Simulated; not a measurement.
# V_Al-H2 (−1) in a 64-atom cell of AlAs (F-43m)

How does the lattice of AlAs (F-43m) respond to V_Al-H2 at charge −1, and which states lie at the filling edge? The model is a cell of 64 host atoms with 1 Al taken out and 2 H put in.

Calculated with an electronic-structure code; plane-wave PAW DFT, PBE; relaxation and single points of a defect supercell at fixed charge in a uniform background.

## (1) Set-up

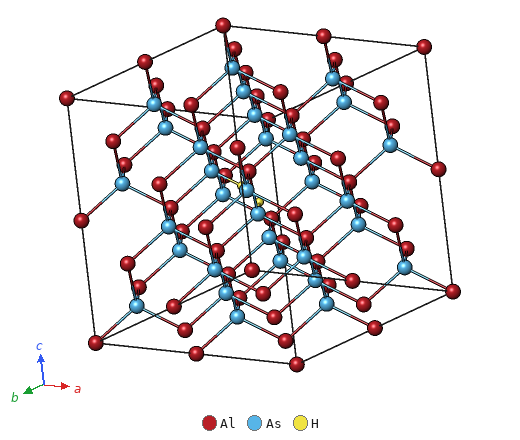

The cell as given, from a free direction (aluminium red, arsenic blue, hydrogen yellow). Bonds to atoms that aren't drawn are left out. Some periodic images of atoms are drawn too.

The cell holds 65 atoms: 31 Al, 32 As and 2 H. Cell: a = 11.456 Å, b = 11.456 Å, c = 11.456 Å, α = 90.0°, β = 90.0°, γ = 90.0°. It derives from AlAs (space group F-43m). Nearest the centre at fractional (0.500, 0.500, 0.500): H64 at 0.94 Å, H65 at 0.94 Å, As46 at 2.48 Å, As8 at 2.48 Å, As53 at 2.48 Å, As31 at 2.48 Å, Al58 at 4.05 Å, Al57 at 4.05 Å. The cell carries charge −1.

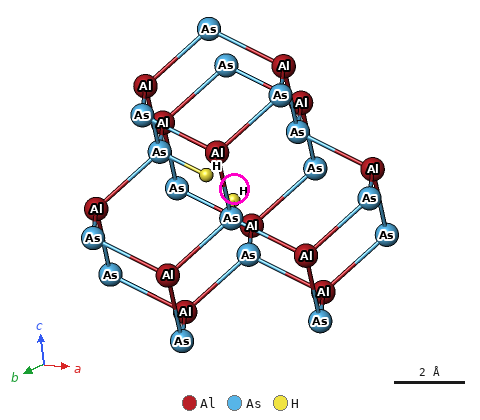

The atoms within 5 Å of the centre. A ring marks the centre wherever it is empty.

Coordinates:

```xyz
65
Lattice="11.4558 0.0000 0.0000 0.0000 0.0000 -11.4558 0.0000 11.4558 0.0000" Properties=species:S:1:pos:R:3 pbc="T T T"
Al    0.0000    0.0000    0.0000
Al    0.0000    2.8639   -2.8639
Al    2.8639    2.8639    0.0000
Al    2.8639    0.0000   -2.8639
As    1.4320    4.2959   -1.4320
As    1.4320    1.4320   -4.2959
As    4.2959    1.4320   -1.4320
As    4.2959    4.2959   -4.2959
Al    0.0000    5.7279    0.0000
Al    0.0000    8.5918   -2.8639
Al    2.8639    8.5918    0.0000
Al    2.8639    5.7279   -2.8639
As    1.4320   10.0238   -1.4320
As    1.4320    7.1599   -4.2959
As    4.2959    7.1599   -1.4320
As    4.2959   10.0238   -4.2959
Al    0.0000    0.0000   -5.7279
Al    0.0000    2.8639   -8.5918
Al    2.8639    2.8639   -5.7279
Al    2.8639    0.0000   -8.5918
As    1.4320    4.2959   -7.1599
As    1.4320    1.4320  -10.0238
As    4.2959    1.4320   -7.1599
As    4.2959    4.2959  -10.0238
Al    0.0000    5.7279   -5.7279
Al    0.0000    8.5918   -8.5918
Al    2.8639    8.5918   -5.7279
Al    2.8639    5.7279   -8.5918
As    1.4320   10.0238   -7.1599
As    1.4320    7.1599  -10.0238
As    4.2959    7.1599   -7.1599
As    4.2959   10.0238  -10.0238
Al    5.7279    0.0000    0.0000
Al    5.7279    2.8639   -2.8639
Al    8.5918    2.8639    0.0000
Al    8.5918    0.0000   -2.8639
As    7.1599    4.2959   -1.4320
As    7.1599    1.4320   -4.2959
As   10.0238    1.4320   -1.4320
As   10.0238    4.2959   -4.2959
Al    5.7279    5.7279    0.0000
Al    5.7279    8.5918   -2.8639
Al    8.5918    8.5918    0.0000
Al    8.5918    5.7279   -2.8639
As    7.1599   10.0238   -1.4320
As    7.1599    7.1599   -4.2959
As   10.0238    7.1599   -1.4320
As   10.0238   10.0238   -4.2959
Al    5.7279    0.0000   -5.7279
Al    5.7279    2.8639   -8.5918
Al    8.5918    2.8639   -5.7279
Al    8.5918    0.0000   -8.5918
As    7.1599    4.2959   -7.1599
As    7.1599    1.4320  -10.0238
As   10.0238    1.4320   -7.1599
As   10.0238    4.2959  -10.0238
Al    5.7279    8.5918   -8.5918
Al    8.5918    8.5918   -5.7279
Al    8.5918    5.7279   -8.5918
As    7.1599   10.0238   -7.1599
As    7.1599    7.1599  -10.0238
As   10.0238    7.1599   -7.1599
As   10.0238   10.0238  -10.0238
H     5.1876    5.1876   -5.1876
H     5.1876    6.2681   -6.2681
```

Known beforehand: the electronic dielectric constant, 9.50, and the static one, 11.56, from a response run on this crystal (DFPT, PBE) at that run's own cell.

The cell's shortest repeat is 11.5 Å.

## (2) Relaxation, PBE

Random displacements of about 0.05 Å break the site symmetry at the start, so that the relaxation can reach a distorted minimum if there is one. Forces are taken at the zone centre alone. The cell holds 1 electron more than the neutral one, with a uniform background that keeps it neutral on the whole.

Contents of qm1.relax_smeared/input.yaml:

```yaml
crystal:
  lattice:
    - [5.72788361, 0.0, 0.0]
    - [0.0, 0.0, -5.72788361]
    - [0.0, 5.72788361, 0.0]
  atoms:
    - { symbol: Al, position: [0.0, 0.0, 0.0] }
    - { symbol: Al, position: [0.0, 0.5, 0.5] }
    - { symbol: Al, position: [0.5, 0.0, 0.5] }
    - { symbol: Al, position: [0.5, 0.5, 0.0] }
    - { symbol: As, position: [0.25, 0.25, 0.75] }
    - { symbol: As, position: [0.25, 0.75, 0.25] }
    - { symbol: As, position: [0.75, 0.25, 0.25] }
    - { symbol: As, position: [0.75, 0.75, 0.75] }
  supercell: [2, 2, 2]
  defects:
    - { vacancy: 56 }
    - { interstitial: { symbol: H, position: [0.45284, 0.45284, 0.45284] } }
    - { interstitial: { symbol: H, position: [0.45284, 0.54716, 0.54716] } }
total_charge: -1
basis:
  ecutwfc: 420
  xc_grid: 2
hamiltonian:
  xc: pbe
kpoints:
  mp_grid: { grid: [1, 1, 1] }
scf:
  occupations: { method: fermi_dirac, width: 0.01 }
  max_iter: 60
output:
  forces: true
  charged_corrections:
    epsilon: 9.5
    static_epsilon: 11.56
    defect_position: [0.5, 0.5, 0.5]
relax:
  f_tol: 0.01
  max_steps: 80
  random_displacement: { amplitude: 0.05, seed: 6967 }
checkpoint:
  write: "../qm1.relax_smeared.run"
  compress: false
  write_wavefunctions: true
  write_every: 100000
```

The run is started by

```bash
dft run input.yaml --threads 4 --pin off --max-ram 7536MiB --backend cpu --events-out ev --progress --plain --runs-dir out
```

Numbers of over 12 decimals in the logs are rounded to 6 here.

The log of the run:

```text
[... repeated set-up lines and file paths are left out, and long positions are rounded to six places ...]
Engine: dft, aarch64-unknown-linux-gnu
Pseudopotentials: kind: paw
Pseudopotential: Al, paw, valence charge 3, recommended cutoff 420 eV (normal), Al.paw
Pseudopotential: As, paw, valence charge 15, recommended cutoff 420 eV (normal), As.paw
Pseudopotential: H, paw, valence charge 1, recommended cutoff 420 eV (normal), H.paw
Functional definition: PBE
  parameter kappa = 0.804
  parameter beta = 0.066725
  exchange = pbe_x(kappa = kappa, mu = beta*pi^2/3)
  correlation = pbe_c(beta = beta)
Crystal: 65 atoms, lattice volume = 1503.393 Å³
Basis set: ecut = 420 eV, 29423 PW (Γ), exchange–correlation on 160×160×160 points (8 copies of the dense FFT grid, shifted against one another)
Bands: 353, of which v1, the nominal top of the filled ones, is band 288 counted from 1 (287 counted from 0)
Symmetry: 1 space group operations
k-points: 1
Non-local potential: Al, projectors of the file, l = 0: 2, l = 1: 2, l = 2: 1
Non-local potential: As, projectors of the file, l = 0: 2, l = 1: 2, l = 2: 3, l = 3: 1
Non-local potential: H, projectors of the file, l = 0: 2, l = 1: 1
PAW form: soft (Blöchl's): semilocal exchange-correlation on the pseudo side does not see the compensation charge
PAW one-centre angular grid: Al, 110 points (default); XC on 64 Gauss nodes
PAW one-centre angular grid: As, 590 points (default); XC on 64 Gauss nodes
PAW one-centre angular grid: H, 110 points (default); XC on 64 Gauss nodes
Initial density: superposition of atomic densities (neutral atoms scaled as one to the charged cell's electrons: chi_scale 0, normalization atom), corrected by the library's trained network
Initial wavefunctions: pseudopotential atomic-orbital guess
Functional: x = pbe(κ = 0.804, μ = 0.219515), c = pbe(β = 0.066725)
SCF iter   1: F=—  HF=-172108.018262 eV  |F-HF|=—  |Δ(HF+E_count)|=         —  Δρ=3.86e-3  dr2=3.96e-1  ethr=1.77e-3  ⟨swp⟩=6.0  Hψ=1342  notcnv=0  defer=13
preconditioner: auto → Resta (q_TF=auto, 2.325 Å⁻¹)  ε∞=4.4  [insulator: Δε(μ)=0.812 eV  Ē_g=8.313 eV  σ=0.010 eV  W_gap=1.00  n_scr=304 (ndim 8)  ℏωp=15.3 eV  f_vac=0.011  D(μ)=0.00/eV (n_scr^D=0)  ε∞_Penn≈4.4]
SCF iter   2: F=—  HF=-172107.883710 eV  |F-HF|=—  |Δ(HF+E_count)|=   1.35e-1  Δρ=2.01e-3  dr2=7.91e-2  ethr=6.88e-5  ⟨swp⟩=2.0  Hψ=455  notcnv=0  defer=57
SCF iter   3: F=—  HF=-172107.847687 eV  |F-HF|=—  |Δ(HF+E_count)|=   3.60e-2  Δρ=5.62e-4  dr2=5.19e-3  ethr=1.37e-5  ⟨swp⟩=3.0  Hψ=444  notcnv=0  defer=57
SCF iter   4: F=—  HF=-172107.845904 eV  |F-HF|=—  |Δ(HF+E_count)|=   1.78e-3  Δρ=1.49e-4  dr2=4.79e-4  ethr=9.02e-7  ⟨swp⟩=2.0  Hψ=592  notcnv=0  defer=57
SCF iter   5: F=—  HF=-172107.846812 eV  |F-HF|=—  |Δ(HF+E_count)|=   9.08e-4  Δρ=4.51e-5  dr2=5.47e-5  ethr=8.31e-8  ⟨swp⟩=2.0  Hψ=631  notcnv=0  defer=57
SCF iter   6: F=—  HF=-172107.846827 eV  |F-HF|=—  |Δ(HF+E_count)|=   1.41e-5  Δρ=1.75e-5  dr2=6.89e-6  ethr=9.50e-9  ⟨swp⟩=2.0  Hψ=564  notcnv=0  defer=57
SCF iter   7: F=-172107.846831 eV  HF=-172107.846832 eV  |F-HF|=1.11e-6  |Δ(HF+E_count)|=   5.62e-6  Δρ=5.77e-6  dr2=7.67e-7  ethr=4.34e-10  ⟨swp⟩=4.0  Hψ=1071  notcnv=0
SCF 1 converged in 7 iterations: F = -172107.846831 eV  dr2 = 7.67e-7
  greatest PAW one-centre occupation: 0.999 electrons in one spin orbital (limit 2), on the As atom at site 30 (counted from 0), in its partial waves of l = 2
relax step   1: F+E_penalty+E_count = -172107.84683102 eV  Δ(F+E_penalty+E_count) = +0.000e0 eV  max|allowed force component| = 1.081e0 eV/Å  Δτ_max = 0.0000 Å  (7 SCF iters, dr2 threshold 2.50e-6 eV, accepted)
[... the SCF cycles and remarks between the steps are left out from here to the last step ...]
relax step   2: F+E_penalty+E_count = -172109.10652242 eV  Δ(F+E_penalty+E_count) = -1.260e0 eV  max|allowed force component| = 2.346e-1 eV/Å  Δτ_max = 0.1966 Å  (5 SCF iters, dr2 threshold 7.30e-5 eV, accepted)
relax step   3: F+E_penalty+E_count = -172109.19734951 eV  Δ(F+E_penalty+E_count) = -9.083e-2 eV  max|allowed force component| = 8.085e-2 eV/Å  Δτ_max = 0.0845 Å  (6 SCF iters, dr2 threshold 3.44e-6 eV, accepted)
relax step   4: F+E_penalty+E_count = -172109.20174543 eV  Δ(F+E_penalty+E_count) = -4.396e-3 eV  max|allowed force component| = 8.211e-2 eV/Å  Δτ_max = 0.0393 Å  (6 SCF iters, dr2 threshold 4.09e-7 eV, accepted)
relax step   5: F+E_penalty+E_count = -172109.20646912 eV  Δ(F+E_penalty+E_count) = -4.724e-3 eV  max|allowed force component| = 1.456e-2 eV/Å  Δτ_max = 0.0169 Å  (5 SCF iters, dr2 threshold 8.01e-7 eV, accepted)
relax step   6: F+E_penalty+E_count = -172109.20668449 eV  Δ(F+E_penalty+E_count) = -2.154e-4 eV  max|allowed force component| = 1.484e-2 eV/Å  Δτ_max = 0.0217 Å  (5 SCF iters, accepted)
SCF iter   1: F=—  HF=-172109.205781 eV  |F-HF|=—  |Δ(HF+E_count)|=         —  Δρ=1.78e-4  dr2=2.92e-4  ethr=5.34e-7  ⟨swp⟩=4.0  Hψ=865  notcnv=0  defer=61
SCF iter   2: F=—  HF=-172109.205768 eV  |F-HF|=—  |Δ(HF+E_count)|=   1.26e-5  Δρ=1.01e-4  dr2=9.43e-5  ethr=5.07e-8  ⟨swp⟩=2.0  Hψ=407  notcnv=0  defer=61
SCF iter   3: F=—  HF=-172109.206954 eV  |F-HF|=—  |Δ(HF+E_count)|=   1.19e-3  Δρ=6.58e-6  dr2=7.33e-7  ethr=1.64e-8  ⟨swp⟩=2.0  Hψ=420  notcnv=0  defer=61
SCF iter   4: F=—  HF=-172109.206955 eV  |F-HF|=—  |Δ(HF+E_count)|=   2.44e-7  Δρ=2.35e-6  dr2=1.05e-7  ethr=1.74e-11  ⟨swp⟩=4.0  Hψ=1195  notcnv=0
SCF iter   5: F=-172109.206955 eV  HF=-172109.206955 eV  |F-HF|=2.10e-9  |Δ(HF+E_count)|=   2.37e-8  Δρ=8.54e-7  dr2=1.51e-8  ethr=1.74e-11  ⟨swp⟩=4.0  Hψ=1197  notcnv=0
SCF 7 converged in 5 iterations: F = -172109.206955 eV  dr2 = 1.51e-8
relax step   7: F+E_penalty+E_count = -172109.20695468 eV  Δ(F+E_penalty+E_count) = -2.702e-4 eV  max|allowed force component| = 1.755e-3 eV/Å  Δτ_max = 0.0099 Å  (5 SCF iters, accepted)
NSCF: frozen V_eff on 1 k-points
the band table was solved once a step of the walk had ended and its energy, with any forces and stress, was formed, with the checks that follow a solve (1447 applications of the Hamiltonian). They found nothing against the state; [...]
SCF converged after 5 iterations
Free energy (F): -172109.206955 eV
Harris-Foulkes:  -172109.206955 eV  (|F-HF|=2.10e-9)
Internal energy: -172109.206955 eV  (E = F + TS)
E sigma→0 (E₀):  -172109.206955 eV
Fermi energy:    6.825577 eV
--- Per-component energies (eV) ---
  E_band       = -8741.085918
  E_kinetic    = 4052.360593
  E_local      = -68688.356487  (includes V_loc(G=0)·N_el)
  E_nonlocal   = -21129.194570
  E_hartree    = 36600.962973
  E_xc         = -3784.788280
  E_vxc        = -3458.333299  (∫ρ·V_xc dr)
  E_paw        = -73233.594553  (= ΣΔE_a)
  E_vpaw       = 7280.513094  (= ΣTr[D̂ρ^β])
  E_aug_tail   = -0.002107  (compensation charges beyond the density's cutoff)
  E_ewald      = -45926.594524
  E_smearing   = -0.000000  (= −TS)
  E_closure    = -0.000000  (closes the sum)
  E_deformation_potential = -12.365993  (in the stress; not in F)
  Σ components = -172109.206955   (vs F -172109.206955, Δ=0.00e0)
--- Forces (eV/Å), atoms counted from 1 ---
  atom   1  Al     0.00034531     0.00010323     0.00018407
  atom   2  Al    -0.00031296    -0.00028849     0.00005542
  [... 5 atoms left out ...]
  atom   8  As    -0.00017358     0.00157044    -0.00169090
  [... 10 atoms left out ...]
  atom  19  Al     0.00001683    -0.00031051     0.00018680
  [... 7 atoms left out ...]
  atom  27  Al     0.00055490    -0.00011092     0.00004848
  [... 3 atoms left out ...]
  atom  31  As    -0.00003577    -0.00031843     0.00091387
  [... 10 atoms left out ...]
  atom  42  Al    -0.00071095     0.00067763     0.00049331
  [... 1 atom left out ...]
  atom  44  Al    -0.00036495     0.00013113    -0.00013558
  [... 1 atom left out ...]
  atom  46  As     0.00057579    -0.00065111    -0.00002836
  [... 6 atoms left out ...]
  atom  53  As     0.00044585     0.00058620     0.00018497
  [... 10 atoms left out ...]
  atom  64  H     -0.00034643    -0.00071991     0.00004887
  atom  65  H     -0.00069003     0.00034722     0.00041379
  max |Σ_I F_I| component: 3.47e-6 eV/Å
--- Charged-cell corrections in eV (Makov–Payne, q = -1.000 e, ε = 11.560) ---
  F (periodic)     = -172109.206955  (uncorrected; the corrections below are reported, never added to it)
  E_corr1          = +0.154257  (monopole, q²α_M/2εL)
  F Makov-Payne    = -172109.052698  (F + E_corr1; no measured alignment; for a localised charge, not one spread in a band: unchecked)
  no potential alignment in this run, which stands beside a crystal: run the host's input off dft write-host-input, and read the two finished runs by dft place-levels (neither reads a slab, a wire or a sheet, whose cell leaves a vacuum)
--- Band table (eV) ---
  k-point 0: bands = ["-28.8007", "-28.8006", "-28.7570", "-28.7569", [... 345 left out ...] "11.4307", "11.4463", "11.4570", "11.4646"]
--- Relaxed structure (7 steps of the walk, 7 accepted, 0 SCFs on fresh bases) ---
  F+E_penalty+E_count = -172109.20695468 eV   max|allowed force component| = 1.755e-3 eV/Å
  atoms:
    - { symbol: Al, position: [0.001065, -0.000334, -0.000187] }
    - { symbol: Al, position: [-0.000596, 0.251257, 0.251407] }
    [... 5 atoms left out ...]
    - { symbol: As, position: [0.363544, 0.361191, 0.361366] }
    [... 10 atoms left out ...]
    - { symbol: Al, position: [0.248518, 0.502782, 0.244478] }
    [... 7 atoms left out ...]
    - { symbol: Al, position: [0.248514, 0.496549, 0.755154] }
    [... 3 atoms left out ...]
    - { symbol: As, position: [0.363551, 0.638129, 0.638254] }
    [... 10 atoms left out ...]
    - { symbol: Al, position: [0.510537, 0.253477, 0.746002] }
    [... 1 atom left out ...]
    - { symbol: Al, position: [0.746134, 0.256269, 0.507490] }
    [... 1 atom left out ...]
    - { symbol: As, position: [0.614850, 0.383733, 0.615771] }
    [... 6 atoms left out ...]
    - { symbol: As, position: [0.614848, 0.615589, 0.383866] }
    [... 10 atoms left out ...]
    - { symbol: H, position: [0.444221, 0.435271, 0.435622] }
    - { symbol: H, position: [0.444278, 0.564080, 0.564024] }
```

It took 2.2 min on 4 threads of Arm Neoverse N1, shared host; peak memory 1.8 GiB; 8.2 min of CPU time.

The steps of the relaxation:

```csv
step,energy less that of the first step (eV),largest force component (eV/Å)
1,0.0000,1.0807
2,-1.2597,0.2346
3,-1.3505,0.0809
4,-1.3549,0.0821
5,-1.3596,0.0146
6,-1.3599,0.0148
7,-1.3601,0.0018
```

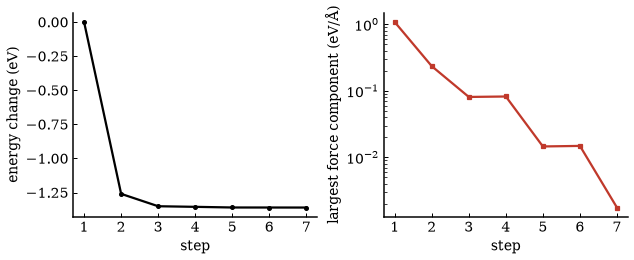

Energy and largest force along the relaxation.

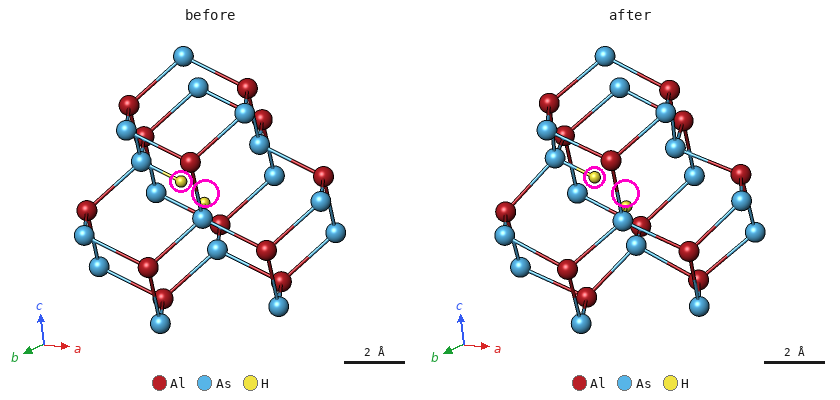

Before and after: the atoms that start within 5 Å of the centre. H65, which moves most, is ringed if it is among them. A ring with no atom in it marks the empty centre.

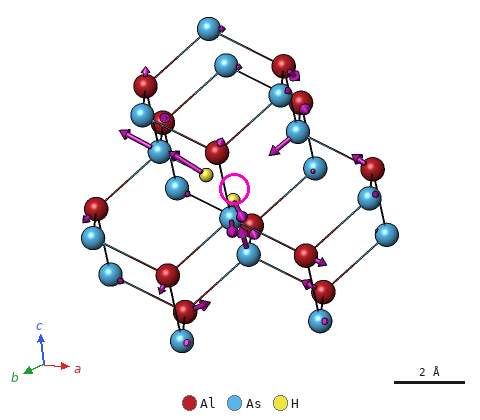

Displacements in the relaxation from the typed sites near the centre, exaggerated, the mean shift taken out; the longest in the cell stands for 0.30 Å. A ring marks the centre wherever it is empty.

The atoms that moved most (Å, from the sites as typed, ahead of the random displacement, the mean shift of all atoms taken out):

```csv
atom,dx,dy,dz,length
H65,-0.099,0.195,-0.198,0.295
H64,-0.100,-0.195,0.197,0.295
As8,-0.132,-0.154,0.154,0.255
As31,-0.132,0.154,-0.154,0.255
As53,-0.117,0.104,0.104,0.188
As46,-0.117,-0.104,-0.104,0.188
Al50,0.120,0.044,0.044,0.135
Al42,0.120,-0.044,-0.044,0.135
```

The largest force component ends at 0.0018 eV/Å, within the tolerance of 0.01 eV/Å. The energy fell by 1.36 eV, counted from the randomly displaced start.

The atoms nearest to the centre after the run:

```csv
atom,distance (Å)
H65,1.218
H64,1.226
As53,2.292
As46,2.294
As31,2.731
As8,2.738
Al59,3.964
Al58,3.965
Al51,3.968
Al44,3.969
Al50,3.989
Al42,3.992
```

Neighbours of the added atoms: H64: As8 1.52, H65 2.08, As46 2.90 Å; H65: As31 1.52, H64 2.08, As53 2.90 Å.

(Part 1 of 2 ends here.)

[Logs are printed without paths, hosts, clocks, repeated set-up lines and the standing remarks that a program may print on its own settings, such as how far it seeks lower states.]

[Hosts, paths, dates, database ids (printed as entryN), source tags and the programs' standing remarks are cut or masked in the printed files.]

[A defect's name tells the site on which it was built; relaxed atoms can leave that site.]

[For some hosts the program warned that the k-mesh of the response run may be too coarse for force constants and the static dielectric constant; such warnings are not shown here.]
